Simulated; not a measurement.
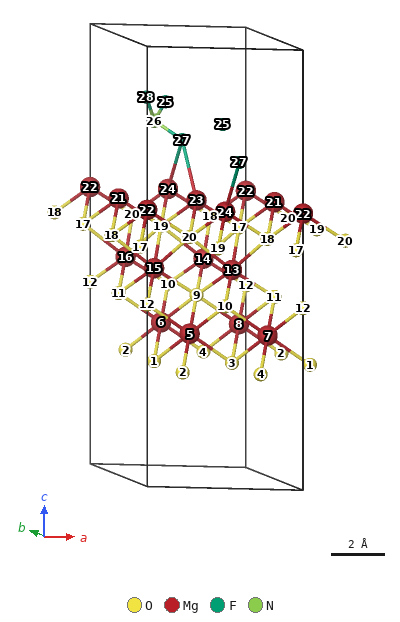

*The starting structure (ball-and-stick view of the cell of the calculation, with the vacuum cut short, seen slightly off an axis; bonded neighbours outside the cell are drawn too; atoms are numbered from 1 in the order of the input). An atom can appear more than once, as a periodic image.*

**Geometry relaxation of Mg12NO12F3 (part 1 of 6)**

- system: Mg12NO12F3 (slab, 28 atoms in the cell)
- method: DFT PBE+D3(BJ), scalar-relativistic, plane waves, PAW, no spin polarisation

The structure derives from an entry of the Crystallography Open Database. The input holds or restrains some coordinates. Forces given for the steps count only the free coordinates. It belongs to a series of runs on one base structure; here: 1 NF3 a cell, tilted, over a bridge Mg-Mg site. Figures and captions count atoms from 1; the log counts them from 0 in places.

Input:
```yaml
crystal:
  lattice:
    - [5.9506164682, 0.0, 0.0]
    - [-2.9753082341, 5.1533850297, 0.0]
    - [0.0, 0.0, 25.7430225009]
  atoms:
    - { symbol: O, position: [0.1666666667, 0.3333333333, 0.3107638196] }
    - { symbol: O, position: [0.1666666667, 0.8333333333, 0.3107638196] }
    - { symbol: O, position: [0.6666666667, 0.3333333333, 0.3107638196] }
    - { symbol: O, position: [0.6666666667, 0.8333333333, 0.3107638196] }
    - { symbol: Mg, position: [0.3333333333, 0.1666666667, 0.3579480421] }
    - { symbol: Mg, position: [0.3333333333, 0.6666666667, 0.3579480421] }
    - { symbol: Mg, position: [0.8333333333, 0.1666666667, 0.3579480421] }
    - { symbol: Mg, position: [0.8333333333, 0.6666666667, 0.3579480421] }
    - { symbol: O, position: [0.5, 0.5, 0.4051322645] }
    - { symbol: O, position: [0.5, 0.0, 0.4051322645] }
    - { symbol: O, position: [0.0, 0.5, 0.4051322645] }
    - { symbol: O, position: [0.0, 0.0, 0.4051322645] }
    - { symbol: Mg, position: [0.6666666667, 0.3333333333, 0.4486269162] }
    - { symbol: Mg, position: [0.6666666667, 0.8333333333, 0.4486269162] }
    - { symbol: Mg, position: [0.1666666667, 0.3333333333, 0.4486269162] }
    - { symbol: Mg, position: [0.1666666667, 0.8333333333, 0.4486269162] }
    - { symbol: O, position: [0.8333333333, 0.6666666667, 0.5014387867] }
    - { symbol: O, position: [0.8333333333, 0.1666666667, 0.5014387867] }
    - { symbol: O, position: [0.3333333333, 0.6666666667, 0.5014387867] }
    - { symbol: O, position: [0.3333333333, 0.1666666667, 0.5014387867] }
    - { symbol: Mg, position: [0.0, 0.5, 0.5455233448] }
    - { symbol: Mg, position: [0.0, 0.0, 0.5455233448] }
    - { symbol: Mg, position: [0.5, 0.5, 0.5455233448] }
    - { symbol: Mg, position: [0.5, 0.0, 0.5455233448] }
    - { symbol: F, position: [0.5061066197, 1.0580668414, 0.6730802391] }
    - { symbol: "N", position: [0.346943008, 0.8229369948, 0.652002683] }
    - { symbol: F, position: [0.5, 0.75, 0.6270988474] }
    - { symbol: F, position: [0.2356116535, 0.6562005353, 0.6919591411] }
basis:
  ecutwfc: 420
kpoints:
  mp_grid: { grid: [3, 3, 1] }
hamiltonian:
  xc: pbe
  dispersion: d3bj
scf:
  occupations: { method: gaussian, width: 0.05 }
output:
  forces: true
  eigenvalues: true
  write_density: true
  write_potential: true
  elf: true
  volumetric_format: npy
relax:
  adjacent_minimum: "off"
  f_tol: 0.04
  max_steps: 100
  constraints: [{ sites: [0, 1, 2, 3, 4, 5, 6, 7, 8, 9, 10, 11] }]
efield:
  axis: 3
  dipole_correction: true
  ramp_width: 0.04
```

Run on 4 threads of Intel Xeon (Granite Rapids), 32 GiB of memory available, shared host.

Run as:
```bash
dft run input.yaml --threads 4 --pin off --max-ram 10240MiB --backend cpu --events-out ev --progress --plain --runs-dir out
```

The program's output:
```
Engine: dft, x86_64-unknown-linux-gnu
Pseudopotentials: kind: paw
Pseudopotential: O, paw, valence charge 6, recommended cutoff 420 eV (normal), O.paw
Pseudopotential: Mg, paw, valence charge 10, recommended cutoff 420 eV (normal), Mg.paw
Pseudopotential: F, paw, valence charge 7, recommended cutoff 420 eV (normal), F.paw
Pseudopotential: N, paw, valence charge 5, recommended cutoff 420 eV (normal), N.paw
Functional definition: PBE
  parameter kappa = 0.804
  parameter beta = 0.06672455060314922
  exchange = pbe_x(kappa = kappa, mu = beta*pi^2/3)
  correlation = pbe_c(beta = beta)
Crystal: 28 atoms, lattice volume = 789.431 Å³
Basis set: ecut = 420 eV, 15375 PW (Γ), exchange–correlation on 80×80×360 points (8 copies of the dense FFT grid, shifted against one another)
Bands: 137, of which v1, the nominal top of the filled ones, is band 109 counted from 1 (108 counted from 0)
Symmetry: 1 space group operations
Space group: P1 (ITA 1), of the structure as read, at distance tolerance 9.2e-5 Å
k-points: 5 of 9 (time reversal used)
Non-local potential: O, projectors of the file, l = 0: 2, l = 1: 2, l = 2: 1
Non-local potential: Mg, projectors of the file, l = 0: 3, l = 1: 2, l = 2: 1
Non-local potential: F, projectors of the file, l = 0: 2, l = 1: 2, l = 2: 1
Non-local potential: N, projectors of the file, l = 0: 2, l = 1: 2, l = 2: 1
PAW form: soft (Blöchl's): semilocal exchange-correlation on the pseudo side does not see the compensation charge
PAW one-centre angular grid: O, 110 points (default); XC on 64 Gauss nodes
PAW one-centre angular grid: Mg, 110 points (default); XC on 64 Gauss nodes
PAW one-centre angular grid: F, 110 points (default); XC on 64 Gauss nodes
PAW one-centre angular grid: N, 110 points (default); XC on 64 Gauss nodes
Initial density: superposition of atomic densities (neutral atoms: chi_scale 0, normalization atom), corrected by the library's trained network
Initial wavefunctions: pseudopotential atomic-orbital guess
Functional: x = pbe(κ = 0.804, μ = 0.2195149727645171), c = pbe(β = 0.06672455060314922)
SCF iter   1: F=—  HF=-32716.774445 eV  |F-HF|=—  |Δ(HF+E_count)|=         —  Δρ=2.15e-2  dr2=4.59e1  ethr=1.77e-3  p=0.594 e·Å  D=1.36e-1 V/Å  ΔV_dip=-3.50 eV  dr2_dipole=2.03e1  V_vac-E_F(+/−)=6.08/9.58 eV  ⟨swp⟩=9.0  Hψ=3410  notcnv=0  defer=81
efield: sawtooth ramp at fractional position 0.9814 (placed from the atoms, in the widest stretch of the axis that holds none; the zero of the levels goes with the place), width 0.0400; the density the first Hamiltonian is built on has a dipole p = 0.594 e·Å; the dipole correction subtracts the counter field D = 1.36e-1 V/Å, which shifts the + side's vacuum level by -3.50 eV against the − side's; the planar-averaged density in the ramp window peaks in size at 1.6e-5 e/Å³
preconditioner: auto → LDOS  [insulator: Δε(μ)=0.243 eV  Ē_g=13.210 eV  σ=0.050 eV  W_gap=0.83  n_scr=138 (ndim 8)  ℏωp=14.2 eV  f_vac=0.590  D(μ)=9.42/eV (n_scr^D=54)  ε∞_Penn≈2.2  β→1.0]
SCF iter   2: F=—  HF=-32966.825404 eV  |F-HF|=—  |Δ(HF+E_count)|=    2.50e2  Δρ=2.82e-1  dr2=1.31e4  ethr=1.77e-3  p=3.751 e·Å  D=8.60e-1 V/Å  ΔV_dip=-22.14 eV  dr2_dipole=1.22e4  V_vac-E_F(+/−)=-4.89/17.24 eV  ⟨swp⟩=11.8  Hψ=2641  notcnv=0  defer=108  recentre
SCF iter   3: F=—  HF=-32716.001800 eV  |F-HF|=—  |Δ(HF+E_count)|=    2.51e2  Δρ=1.72e-2  dr2=3.34e1  ethr=1.77e-3  p=0.644 e·Å  D=1.48e-1 V/Å  ΔV_dip=-3.80 eV  dr2_dipole=1.53e1  V_vac-E_F(+/−)=5.77/9.57 eV  ⟨swp⟩=4.8  Hψ=2013  notcnv=0  defer=108
SCF iter   4: F=—  HF=-32715.299545 eV  |F-HF|=—  |Δ(HF+E_count)|=   7.02e-1  Δρ=9.47e-3  dr2=1.02e1  ethr=1.77e-3  p=0.613 e·Å  D=1.41e-1 V/Å  ΔV_dip=-3.62 eV  dr2_dipole=5.44e0  V_vac-E_F(+/−)=6.19/9.81 eV  ⟨swp⟩=3.0  Hψ=820  notcnv=0  defer=101
SCF iter   5: F=—  HF=-32715.035914 eV  |F-HF|=—  |Δ(HF+E_count)|=   2.64e-1  Δρ=5.50e-3  dr2=1.34e0  ethr=1.77e-3  p=0.557 e·Å  D=1.28e-1 V/Å  ΔV_dip=-3.29 eV  dr2_dipole=4.02e-2  V_vac-E_F(+/−)=6.74/10.04 eV  ⟨swp⟩=3.0  Hψ=958  notcnv=0  defer=107
SCF iter   6: F=—  HF=-32715.045315 eV  |F-HF|=—  |Δ(HF+E_count)|=   9.40e-3  Δρ=6.80e-3  dr2=4.66e0  ethr=6.15e-4  p=0.557 e·Å  D=1.28e-1 V/Å  ΔV_dip=-3.29 eV  dr2_dipole=2.93e0  V_vac-E_F(+/−)=6.67/9.98 eV  ⟨swp⟩=2.0  Hψ=943  notcnv=0  defer=114  recentre
SCF iter   7: F=—  HF=-32715.232375 eV  |F-HF|=—  |Δ(HF+E_count)|=   1.87e-1  Δρ=1.30e-2  dr2=1.15e1  ethr=6.15e-4  p=0.596 e·Å  D=1.37e-1 V/Å  ΔV_dip=-3.52 eV  dr2_dipole=2.81e0  V_vac-E_F(+/−)=6.55/10.08 eV  ⟨swp⟩=2.0  Hψ=643  notcnv=0  defer=114
SCF iter   8: F=—  HF=-32715.009480 eV  |F-HF|=—  |Δ(HF+E_count)|=   2.23e-1  Δρ=7.72e-3  dr2=3.72e0  ethr=6.15e-4  p=0.610 e·Å  D=1.40e-1 V/Å  ΔV_dip=-3.60 eV  dr2_dipole=6.22e-1  V_vac-E_F(+/−)=6.46/10.08 eV  ⟨swp⟩=2.0  Hψ=843  notcnv=0  defer=114
SCF iter   9: F=—  HF=-32714.983000 eV  |F-HF|=—  |Δ(HF+E_count)|=   2.65e-2  Δρ=2.40e-3  dr2=7.97e-1  ethr=6.15e-4  p=0.609 e·Å  D=1.40e-1 V/Å  ΔV_dip=-3.60 eV  dr2_dipole=7.01e-1  V_vac-E_F(+/−)=6.42/10.03 eV  ⟨swp⟩=1.4  Hψ=573  notcnv=0  defer=114
SCF iter  10: F=—  HF=-32715.059650 eV  |F-HF|=—  |Δ(HF+E_count)|=   7.67e-2  Δρ=1.03e-2  dr2=9.55e0  ethr=3.66e-4  p=0.683 e·Å  D=1.56e-1 V/Å  ΔV_dip=-4.03 eV  dr2_dipole=4.91e0  V_vac-E_F(+/−)=5.95/10.00 eV  ⟨swp⟩=2.0  Hψ=675  notcnv=0  defer=114  recentre
SCF iter  11: F=—  HF=-32714.956655 eV  |F-HF|=—  |Δ(HF+E_count)|=   1.03e-1  Δρ=6.11e-3  dr2=2.49e0  ethr=3.66e-4  p=0.684 e·Å  D=1.57e-1 V/Å  ΔV_dip=-4.03 eV  dr2_dipole=4.04e-1  V_vac-E_F(+/−)=6.03/10.08 eV  ⟨swp⟩=2.2  Hψ=803  notcnv=0  defer=111
SCF iter  12: F=—  HF=-32714.901363 eV  |F-HF|=—  |Δ(HF+E_count)|=   5.53e-2  Δρ=3.01e-3  dr2=7.79e-1  ethr=3.66e-4  p=0.776 e·Å  D=1.78e-1 V/Å  ΔV_dip=-4.58 eV  dr2_dipole=5.71e-1  V_vac-E_F(+/−)=5.46/10.06 eV  ⟨swp⟩=2.2  Hψ=645  notcnv=0  defer=111
SCF iter  13: F=—  HF=-32714.873754 eV  |F-HF|=—  |Δ(HF+E_count)|=   2.76e-2  Δρ=4.46e-3  dr2=1.54e0  ethr=3.57e-4  p=0.899 e·Å  D=2.06e-1 V/Å  ΔV_dip=-5.30 eV  dr2_dipole=8.40e-1  V_vac-E_F(+/−)=4.74/10.05 eV  ⟨swp⟩=1.6  Hψ=851  notcnv=0  defer=111
SCF iter  14: F=—  HF=-32714.846871 eV  |F-HF|=—  |Δ(HF+E_count)|=   2.69e-2  Δρ=1.18e-3  dr2=6.46e-2  ethr=3.57e-4  p=1.081 e·Å  D=2.48e-1 V/Å  ΔV_dip=-6.38 eV  dr2_dipole=1.27e-2  V_vac-E_F(+/−)=3.70/10.08 eV  ⟨swp⟩=3.0  Hψ=843  notcnv=0  defer=111
SCF iter  15: F=—  HF=-32714.846069 eV  |F-HF|=—  |Δ(HF+E_count)|=   8.02e-4  Δρ=1.96e-3  dr2=3.01e-1  ethr=2.96e-5  p=1.117 e·Å  D=2.56e-1 V/Å  ΔV_dip=-6.59 eV  dr2_dipole=1.11e-1  V_vac-E_F(+/−)=3.50/10.09 eV  ⟨swp⟩=2.0  Hψ=920  notcnv=0  defer=111
SCF iter  16: F=—  HF=-32714.843895 eV  |F-HF|=—  |Δ(HF+E_count)|=   2.17e-3  Δρ=3.88e-4  dr2=3.65e-3  ethr=2.96e-5  p=1.121 e·Å  D=2.57e-1 V/Å  ΔV_dip=-6.62 eV  dr2_dipole=1.31e-3  V_vac-E_F(+/−)=3.45/10.07 eV  ⟨swp⟩=2.0  Hψ=615  notcnv=0  defer=111
SCF iter  17: F=—  HF=-32714.843681 eV  |F-HF|=—  |Δ(HF+E_count)|=   2.15e-4  Δρ=2.18e-4  dr2=1.29e-3  ethr=1.67e-6  p=1.127 e·Å  D=2.58e-1 V/Å  ΔV_dip=-6.65 eV  dr2_dipole=1.44e-4  V_vac-E_F(+/−)=3.42/10.07 eV  ⟨swp⟩=1.8  Hψ=757  notcnv=0  defer=111
SCF iter  18: F=—  HF=-32714.843694 eV  |F-HF|=—  |Δ(HF+E_count)|=   1.29e-5  Δρ=1.87e-4  dr2=1.04e-3  ethr=5.91e-7  p=1.128 e·Å  D=2.58e-1 V/Å  ΔV_dip=-6.65 eV  dr2_dipole=1.52e-4  V_vac-E_F(+/−)=3.42/10.07 eV  ⟨swp⟩=1.8  Hψ=690  notcnv=0  defer=111
SCF iter  19: F=—  HF=-32714.843693 eV  |F-HF|=—  |Δ(HF+E_count)|=   3.40e-7  Δρ=1.18e-4  dr2=4.91e-4  ethr=4.76e-7  p=1.130 e·Å  D=2.59e-1 V/Å  ΔV_dip=-6.67 eV  dr2_dipole=1.26e-4  V_vac-E_F(+/−)=3.40/10.07 eV  ⟨swp⟩=2.0  Hψ=596  notcnv=0  defer=111
SCF iter  20: F=—  HF=-32714.843691 eV  |F-HF|=—  |Δ(HF+E_count)|=   1.88e-6  Δρ=6.30e-5  dr2=7.41e-5  ethr=2.25e-7  p=1.131 e·Å  D=2.59e-1 V/Å  ΔV_dip=-6.68 eV  dr2_dipole=1.78e-5  V_vac-E_F(+/−)=3.39/10.07 eV  ⟨swp⟩=2.0  Hψ=675  notcnv=0  defer=111
SCF iter  21: F=-32714.843688 eV  HF=-32714.843695 eV  |F-HF|=7.58e-6  |Δ(HF+E_count)|=   3.95e-6  Δρ=3.68e-5  dr2=2.36e-5  ethr=1.83e-8  p=1.132 e·Å  D=2.59e-1 V/Å  ΔV_dip=-6.68 eV  dr2_dipole=2.28e-6  V_vac-E_F(+/−)=3.39/10.07 eV  ⟨swp⟩=30.6  Hψ=8809  notcnv=0
SCF 1 converged in 21 iterations: F = -32714.843688 eV  dr2 = 2.36e-5
  greatest PAW one-centre occupation: 1.000 electrons in one spin orbital (limit 2), on the Mg atom at site 12 (counted from 0), in its partial waves of l = 0
relax step   1: F+E_penalty+E_count = -32714.84368779 eV  Δ(F+E_penalty+E_count) = +0.000e0 eV  max|allowed force component| = 5.024e0 eV/Å  Δτ_max = 0.0000 Å  (21 SCF iters, dr2 threshold 4.00e-5 eV, accepted)
Initial density: handed on by an earlier stage of this run
Initial wavefunctions: those handed on with the density
iter 1 solved again at ethr=2.15e-3 eV; its pass at ethr=3.10e-3 eV (dr2=4.69e0 eV) is discarded
SCF iter   1: F=—  HF=-32715.434208 eV  |F-HF|=—  |Δ(HF+E_count)|=         —  Δρ=2.22e-2  dr2=4.71e0  ethr=2.15e-3  p=1.132 e·Å  D=2.59e-1 V/Å  ΔV_dip=-6.68 eV  dr2_dipole=1.85e0  V_vac-E_F(+/−)=3.43/10.10 eV  ⟨swp⟩=1.0  Hψ=2264  notcnv=0  defer=99
efield: sawtooth ramp at fractional position 0.9814 (handed on by an earlier solve), width 0.0400; the density the first Hamiltonian is built on has a dipole p = 1.132 e·Å; the dipole correction subtracts the counter field D = 2.59e-1 V/Å, which shifts the + side's vacuum level by -6.68 eV against the − side's; the planar-averaged density in the ramp window peaks in size at 4.7e-6 e/Å³
preconditioner: auto → LDOS  [metal: Δε(μ)=0.005 eV  Ē_g=12.433 eV  σ=0.050 eV  W_gap=0.06  n_scr=138 (ndim 8)  ℏωp=14.2 eV  f_vac=0.587  D(μ)=28.04/eV (n_scr^D=230)  β→1.0]
SCF iter   2: F=—  HF=-32715.398648 eV  |F-HF|=—  |Δ(HF+E_count)|=   3.56e-2  Δρ=4.71e-3  dr2=1.14e-1  ethr=2.15e-3  p=1.058 e·Å  D=2.43e-1 V/Å  ΔV_dip=-6.24 eV  dr2_dipole=2.02e-3  V_vac-E_F(+/−)=3.83/10.08 eV  ⟨swp⟩=2.0  Hψ=850  notcnv=0  defer=99
SCF iter   3: F=—  HF=-32715.406782 eV  |F-HF|=—  |Δ(HF+E_count)|=   8.13e-3  Δρ=2.47e-3  dr2=5.64e-2  ethr=5.23e-5  p=1.093 e·Å  D=2.50e-1 V/Å  ΔV_dip=-6.45 eV  dr2_dipole=8.36e-4  V_vac-E_F(+/−)=3.62/10.07 eV  ⟨swp⟩=3.0  Hψ=1415  notcnv=0  defer=105
SCF iter   4: F=—  HF=-32715.398931 eV  |F-HF|=—  |Δ(HF+E_count)|=   7.85e-3  Δρ=1.02e-3  dr2=1.92e-2  ethr=2.59e-5  p=1.082 e·Å  D=2.48e-1 V/Å  ΔV_dip=-6.39 eV  dr2_dipole=2.08e-3  V_vac-E_F(+/−)=3.68/10.07 eV  ⟨swp⟩=2.0  Hψ=916  notcnv=0  defer=105
SCF iter   5: F=—  HF=-32715.400041 eV  |F-HF|=—  |Δ(HF+E_count)|=   1.11e-3  Δρ=8.16e-4  dr2=1.29e-2  ethr=8.81e-6  p=1.076 e·Å  D=2.47e-1 V/Å  ΔV_dip=-6.35 eV  dr2_dipole=6.37e-5  V_vac-E_F(+/−)=3.72/10.07 eV  ⟨swp⟩=2.0  Hψ=834  notcnv=0  defer=105
SCF iter   6: F=—  HF=-32715.398487 eV  |F-HF|=—  |Δ(HF+E_count)|=   1.55e-3  Δρ=4.57e-4  dr2=4.42e-3  ethr=5.90e-6  p=1.069 e·Å  D=2.45e-1 V/Å  ΔV_dip=-6.31 eV  dr2_dipole=3.07e-4  V_vac-E_F(+/−)=3.76/10.07 eV  ⟨swp⟩=2.0  Hψ=906  notcnv=0  defer=105
SCF iter   7: F=—  HF=-32715.398250 eV  |F-HF|=—  |Δ(HF+E_count)|=   2.37e-4  Δρ=2.77e-4  dr2=6.05e-4  ethr=2.03e-6  p=1.064 e·Å  D=2.44e-1 V/Å  ΔV_dip=-6.28 eV  dr2_dipole=1.23e-5  V_vac-E_F(+/−)=3.79/10.07 eV  ⟨swp⟩=2.0  Hψ=959  notcnv=0  defer=105
SCF iter   8: F=—  HF=-32715.398356 eV  |F-HF|=—  |Δ(HF+E_count)|=   1.06e-4  Δρ=1.89e-4  dr2=3.56e-4  ethr=2.78e-7  p=1.061 e·Å  D=2.43e-1 V/Å  ΔV_dip=-6.26 eV  dr2_dipole=1.15e-4  V_vac-E_F(+/−)=3.81/10.07 eV  ⟨swp⟩=2.8  Hψ=810  notcnv=0  defer=105
SCF iter   9: F=—  HF=-32715.398390 eV  |F-HF|=—  |Δ(HF+E_count)|=   3.41e-5  Δρ=9.83e-5  dr2=1.15e-4  ethr=1.63e-7  p=1.060 e·Å  D=2.43e-1 V/Å  ΔV_dip=-6.26 eV  dr2_dipole=2.69e-5  V_vac-E_F(+/−)=3.81/10.07 eV  ⟨swp⟩=2.0  Hψ=657  notcnv=0  defer=105
SCF iter  10: F=-32715.398430 eV  HF=-32715.398437 eV  |F-HF|=7.32e-6  |Δ(HF+E_count)|=   4.75e-5  Δρ=4.52e-5  dr2=2.69e-5  ethr=4.59e-8  p=1.059 e·Å  D=2.43e-1 V/Å  ΔV_dip=-6.25 eV  dr2_dipole=5.97e-6  V_vac-E_F(+/−)=3.82/10.07 eV  ⟨swp⟩=25.2  Hψ=7636  notcnv=0
SCF 2 converged in 10 iterations: F = -32715.398430 eV  dr2 = 2.69e-5
[... from here on the iterations of each SCF are left out, up to the last one ...]
relax step   2: F+E_penalty+E_count = -32715.39843005 eV  Δ(F+E_penalty+E_count) = -5.547e-1 eV  max|allowed force component| = 1.607e0 eV/Å  Δτ_max = 0.1948 Å  (10 SCF iters, dr2 threshold 1.00e-4 eV, accepted)
[... from here on the SCF iterations and repeated set-up lines of each step are left out, up to the last step ...]
SCF 3 converged in 10 iterations: F = -32715.572074 eV  dr2 = 6.79e-5
relax step   3: F+E_penalty+E_count = -32715.57207435 eV  Δ(F+E_penalty+E_count) = -1.736e-1 eV  max|allowed force component| = 6.942e-1 eV/Å  Δτ_max = 0.1948 Å  (10 SCF iters, dr2 threshold 1.00e-4 eV, accepted)
SCF 4 converged in 11 iterations: F = -32715.648968 eV  dr2 = 1.84e-5
relax step   4: F+E_penalty+E_count = -32715.64896763 eV  Δ(F+E_penalty+E_count) = -7.689e-2 eV  max|allowed force component| = 4.548e-1 eV/Å  Δτ_max = 0.2000 Å  (11 SCF iters, dr2 threshold 4.93e-5 eV, accepted)
SCF 5 converged in 16 iterations: F = -32715.720377 eV  dr2 = 5.98e-6
relax step   5: F+E_penalty+E_count = -32715.72037663 eV  Δ(F+E_penalty+E_count) = -7.141e-2 eV  max|allowed force component| = 7.169e-1 eV/Å  Δτ_max = 0.1959 Å  (16 SCF iters, dr2 threshold 3.86e-5 eV, accepted)
SCF 6 converged in 18 iterations: F = -32715.914941 eV  dr2 = 2.56e-6
relax step   6: F+E_penalty+E_count = -32715.91494083 eV  Δ(F+E_penalty+E_count) = -1.946e-1 eV  max|allowed force component| = 1.568e0 eV/Å  Δτ_max = 0.1951 Å  (18 SCF iters, dr2 threshold 1.00e-4 eV, accepted)
SCF 7 converged in 18 iterations: F = -32716.441137 eV  dr2 = 3.26e-5
relax step   7: F+E_penalty+E_count = -32716.44113677 eV  Δ(F+E_penalty+E_count) = -5.262e-1 eV  max|allowed force component| = 2.557e0 eV/Å  Δτ_max = 0.1944 Å  (18 SCF iters, dr2 threshold 1.00e-4 eV, accepted)
SCF 8 converged in 16 iterations: F = -32717.138280 eV  dr2 = 5.48e-5
relax step   8: F+E_penalty+E_count = -32717.13827963 eV  Δ(F+E_penalty+E_count) = -6.971e-1 eV  max|allowed force component| = 2.854e0 eV/Å  Δτ_max = 0.1948 Å  (16 SCF iters, dr2 threshold 1.00e-4 eV, accepted)
SCF 9 converged in 16 iterations: F = -32717.743666 eV  dr2 = 6.11e-5
relax step   9: F+E_penalty+E_count = -32717.74366582 eV  Δ(F+E_penalty+E_count) = -6.054e-1 eV  max|allowed force component| = 2.462e0 eV/Å  Δτ_max = 0.1950 Å  (16 SCF iters, dr2 threshold 1.00e-4 eV, accepted)
SCF 10 converged in 17 iterations: F = -32718.199588 eV  dr2 = 9.32e-5
relax step  10: F+E_penalty+E_count = -32718.19958822 eV  Δ(F+E_penalty+E_count) = -4.559e-1 eV  max|allowed force component| = 1.560e0 eV/Å  Δτ_max = 0.1948 Å  (17 SCF iters, dr2 threshold 1.00e-4 eV, accepted)
SCF 11 converged in 13 iterations: F = -32718.497667 eV  dr2 = 6.04e-5
```

Time and hardware: the PBE+D3(BJ) relaxation behind this (28 atoms in its input) needed 14 min of wall time on 4 threads of Intel Xeon 6975P-C (Granite Rapids). The machine was shared, so the time is rough. The program was a development build.
